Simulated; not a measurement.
# Li vacancy in Li₃As: how the atoms around it move

A Li vacancy in Li₃As, a crystal with space group P6₃/mmc: neutral, in a supercell of 71 atoms whose total spin moment was set to 1 μB. The atoms were relaxed with LDA.

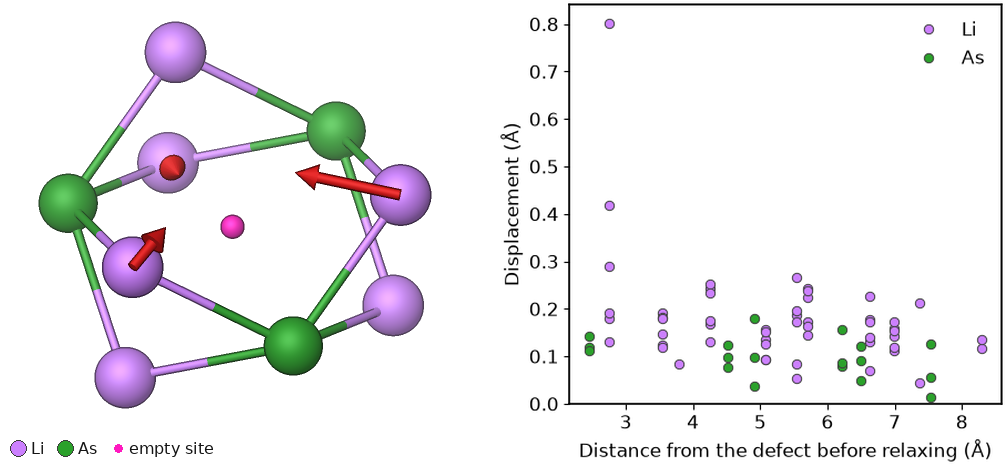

Left: the surroundings of the defect before relaxing, with arrows 2 times as long as the displacements. Right: how far each atom moves.

The nearest neighbours of the empty site are three As. Their distance from it grows from 2.46 to 2.51 Å on average. Most of their motion is sideways. Three Li from farther out come as near as that, 2.13–2.47 Å away. The largest displacement is 0.80 Å; beyond 3.8 Å, half the shortest distance between a defect and its periodic image, no atom moves by more than 0.27 Å.

Run time: 2 min on 4 threads of Intel Xeon Platinum 8488C (Sapphire Rapids), shared host (relaxation of atoms, LDA, spin-polarised, Li53As18, 71 atoms, k-mesh 1×1×1, cutoff 420 eV).
